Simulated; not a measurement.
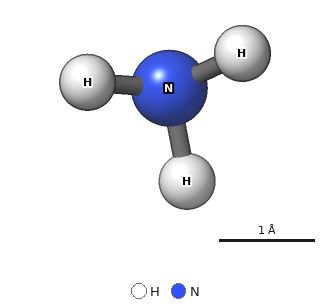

*The input geometry (ball-and-stick view, seen at a tilt).*

# Geometry relaxation of NH3

System: NH3.
Method: RKS PBE0-D4/def2-TZVP.

**What the program printed**
```
Functional definition: PBE0
  name "PBE0"
  cite "Adamo & Barone, J. Chem. Phys. 110, 6158 (1999) doi:10.1063/1.478522"
  cite "Perdew, Burke & Ernzerhof, Phys. Rev. Lett. 77, 3865 (1996) doi:10.1103/PhysRevLett.77.3865"
  parent pbe
  parameter a = 0.25
  parameter kappa = 0.804
  parameter beta = 0.06672455060314922
  exchange = (1 - a)*pbe_x(kappa = kappa, mu = beta*pi^2/3) + a*exact_x
  correlation = pbe_c(beta = beta)
287 factors; their error is unknown
mean field evaluation 1: about -1532.4601 eV, gradient 5.4e1 eV
mean field evaluation 2: about -1527.9670 eV, gradient 6.8e1 eV
mean field evaluation 4: about -1537.7959 eV, gradient 1.3e-1 eV
mean field evaluation 8: about -1537.7941 eV, gradient 2.2e-1 eV
mean field -1537.79416622 eV, -56.5128932543 hartree, gradient 4.2e-6 eV, S^2 0.000000; 0 other end points of the search recorded, 0 dependent functions left out
the calculation of the forces begins
reference -1537.79418262 eV, -56.5128938571 hartree; 5, 5 occupied and 44, 44 virtual orbitals, 287 factors
relax step   1: F+E_penalty+E_count = -1537.80328086 eV  Δ(F+E_penalty+E_count) = +0.000e0 eV  max|allowed force component| = 2.898e-1 eV/Å  Δτ_max = 0.0000 Å  (22 SCF iters, accepted)
these checks for a lower state are left out or cut short: starts, cluster_reference, orbital_swaps, neighbouring_geometries, increment
287 factors; their error is unknown
mean field evaluation 16: about -1537.7992 eV, gradient 7.4e-1 eV
mean field -1537.79859133 eV, -56.5130558742 hartree, gradient 8.6e-6 eV, S^2 0.000000; 0 other end points of the search recorded, 0 dependent functions left out
the calculation of the forces begins
reference -1537.79860767 eV, -56.5130564744 hartree; 5, 5 occupied and 44, 44 virtual orbitals, 287 factors
relax step   2: F+E_penalty+E_count = -1537.80769516 eV  Δ(F+E_penalty+E_count) = -4.414e-3 eV  max|allowed force component| = 7.261e-2 eV/Å  Δτ_max = 0.0113 Å  (26 SCF iters, accepted)
these checks for a lower state are left out or cut short: starts, cluster_reference, orbital_swaps, neighbouring_geometries, increment
287 factors; their error is unknown
mean field -1537.79900005 eV, -56.5130708944 hartree, gradient 8.6e-6 eV, S^2 0.000000; 0 other end points of the search recorded, 0 dependent functions left out
the calculation of the forces begins
reference -1537.79901631 eV, -56.5130714918 hartree; 5, 5 occupied and 44, 44 virtual orbitals, 287 factors
relax step   3: F+E_penalty+E_count = -1537.80812981 eV  Δ(F+E_penalty+E_count) = -4.347e-4 eV  max|allowed force component| = 8.915e-2 eV/Å  Δτ_max = 0.0110 Å  (26 SCF iters, accepted)
these checks for a lower state are left out or cut short: starts, cluster_reference, orbital_swaps, neighbouring_geometries, increment
287 factors; their error is unknown
mean field evaluation 32: about -1537.7992 eV, gradient 2.2e-1 eV
mean field -1537.79930911 eV, -56.5130822520 hartree, gradient 8.6e-6 eV, S^2 0.000000; 0 other end points of the search recorded, 0 dependent functions left out
the calculation of the forces begins
reference -1537.79932539 eV, -56.5130828501 hartree; 5, 5 occupied and 44, 44 virtual orbitals, 287 factors
relax step   4: F+E_penalty+E_count = -1537.80842507 eV  Δ(F+E_penalty+E_count) = -2.953e-4 eV  max|allowed force component| = 7.492e-3 eV/Å  Δτ_max = 0.0033 Å  (26 SCF iters, accepted)
these checks for a lower state are left out or cut short: starts, cluster_reference, orbital_swaps, neighbouring_geometries, increment
287 factors; their error is unknown
mean field -1537.79931145 eV, -56.5130823378 hartree, gradient 8.6e-6 eV, S^2 0.000000; 0 other end points of the search recorded, 0 dependent functions left out
the calculation of the forces begins
reference -1537.79932772 eV, -56.5130829360 hartree; 5, 5 occupied and 44, 44 virtual orbitals, 287 factors
relax step   5: F+E_penalty+E_count = -1537.80842727 eV  Δ(F+E_penalty+E_count) = -2.196e-6 eV  max|allowed force component| = 8.640e-4 eV/Å  Δτ_max = 0.0003 Å  (26 SCF iters, accepted)
```

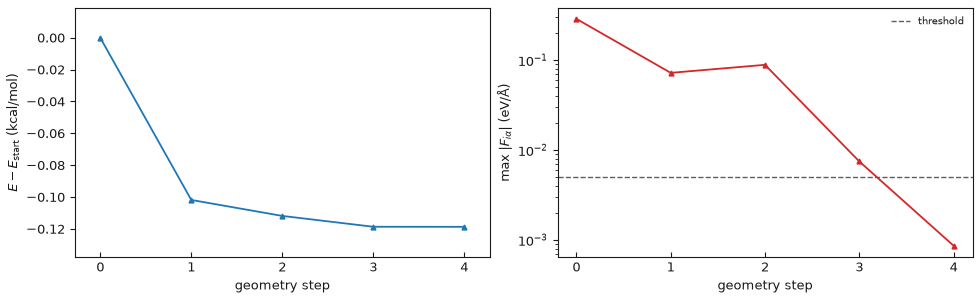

*Progress of the relaxation, step by step (the first geometry is step 0 here and step 1 in the log).*

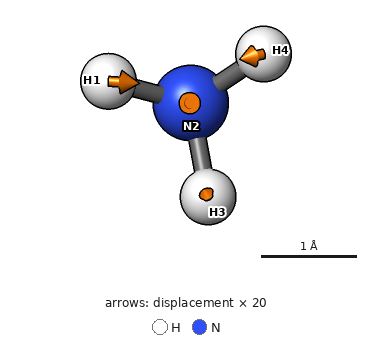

*The starting structure with the displacements as orange arrows, magnified 20 times (ball-and-stick view, seen at a tilt). The two geometries are laid on each other by the best rigid fit.*

H1 moves most after the best rigid fit: 0.017 Å. Largest moves by element: H 0.017 Å, N 0.014 Å. Among the contacts that change: H1–N2 1.019 → 1.013 Å. Among the angles that change: H1–N2–H4 109.3° → 107.1°. Over 4 geometry steps the energy falls by 0.12 kcal/mol. The largest force component goes from 0.29 to 0.00086 eV/Å. (Atoms are counted from 1 in the order of the input.)

```
287 factors; their error is unknown
mean field -1537.79931145 eV, -56.5130823378 hartree, gradient 8.6e-6 eV, S^2 0.000000; 1 other end points of the search recorded, 0 dependent functions left out
the calculation of the forces begins
reference -1537.79932772 eV, -56.5130829360 hartree; 5, 5 occupied and 44, 44 virtual orbitals, 287 factors
Total energy: -1537.80844355 eV, -56.5134179363 hartree
Atom 0 at     0.928464    -1.418350     1.481659 Å, force    -0.000414     0.000088     0.000179 eV/Å
Atom 1 at     0.190080    -0.788277     1.769958 Å, force     0.000864     0.000783     0.000226 eV/Å
Atom 2 at     0.631265    -0.013227     2.249533 Å, force    -0.000364    -0.000532    -0.000473 eV/Å
Atom 3 at    -0.370485    -1.280825     2.454393 Å, force    -0.000086    -0.000339     0.000068 eV/Å
Dipole moment:     0.193623    -0.108733     0.273928 e Å
```

**Trajectory as extended XYZ (Å, eV, eV/Å), 5 frames, from step=1 to step=5**
```
4
Properties=species:S:1:pos:R:3:forces:R:3 step=1 energy=-1537.80328
H     0.9380   -1.4211    1.4675   -0.2898   0.1643   0.2257
N     0.1964   -0.7957    1.7807    0.1393   0.0025  -0.0938
H     0.6291   -0.0064    2.2489   -0.0264  -0.1416  -0.0450
H    -0.3841   -1.2774    2.4586    0.1769  -0.0252  -0.0868
4
Properties=species:S:1:pos:R:3:forces:R:3 step=2 energy=-1537.80769
H     0.9313   -1.4184    1.4762   -0.0473   0.0027   0.0625
N     0.1936   -0.7922    1.7755   -0.0004   0.0586  -0.0726
H     0.6302   -0.0110    2.2485    0.0060  -0.0228   0.0050
H    -0.3759   -1.2792    2.4553    0.0418  -0.0385   0.0051
4
Properties=species:S:1:pos:R:3:forces:R:3 step=3 energy=-1537.80813
H     0.9281   -1.4197    1.4828   -0.0404   0.0609   0.0062
N     0.1889   -0.7861    1.7677    0.0207  -0.0892   0.0749
H     0.6318   -0.0124    2.2503   -0.0172  -0.0352  -0.0213
H    -0.3696   -1.2824    2.4547    0.0369   0.0635  -0.0598
4
Properties=species:S:1:pos:R:3:forces:R:3 step=4 energy=-1537.80842
H     0.9286   -1.4181    1.4817   -0.0003  -0.0049  -0.0010
N     0.1899   -0.7884    1.7698    0.0032   0.0075   0.0021
H     0.6313   -0.0135    2.2495   -0.0018   0.0015  -0.0015
H    -0.3705   -1.2807    2.4545   -0.0011  -0.0041   0.0003
4
Properties=species:S:1:pos:R:3:forces:R:3 step=5 energy=-1537.80843
H     0.9285   -1.4183    1.4817   -0.0004   0.0001   0.0002
N     0.1901   -0.7883    1.7700    0.0009   0.0008   0.0002
H     0.6313   -0.0132    2.2495   -0.0004  -0.0005  -0.0005
H    -0.3705   -1.2808    2.4544   -0.0001  -0.0003   0.0001
```

This output came from the following input.

**The input**
```yaml
crystal:
  periodic: [false, false, false]
  atoms:
    - {symbol: H, position_ang: [0.937978, -1.421092, 1.467468]}
    - {symbol: N, position_ang: [0.196354, -0.795722, 1.780655]}
    - {symbol: H, position_ang: [0.629110, -0.006444, 2.248864]}
    - {symbol: H, position_ang: [-0.384118, -1.277421, 2.458556]}
basis:
  gaussian: {orbitals: def2-TZVP}
hamiltonian: {xc: pbe0, dispersion: d4}
relax: {f_tol: 0.005, max_steps: 200}
```

Run as:
```bash
dft run in.yaml --threads 4 --pin off --events-out ev --progress --plain --max-ram 46080MiB --backend cpu
```

**Key numbers**

```json
{"quantity": "outcome", "value": "converged"}
{"quantity": "total energy", "value": "−1537.8084 eV"}
{"quantity": "mean-field energy", "value": "−1537.7993 eV"}
{"quantity": "dispersion energy", "value": "−0.0091 eV"}
{"quantity": "SCF solution under orbital rotations", "value": "stable"}
{"quantity": "largest force (length of the vector) at the end", "value": "0.001 eV/Å"}
{"quantity": "dipole moment", "value": "1.69 D"}
{"quantity": "hardware", "value": "4 CPU threads, shared host"}
{"quantity": "wall time", "value": "0.7 s (CPU time 1.9 s)"}
{"quantity": "peak memory", "value": "0.92 GiB"}
```

Hardware: 4 threads of AMD EPYC 7R13. The machine was shared, and the program was a development build.
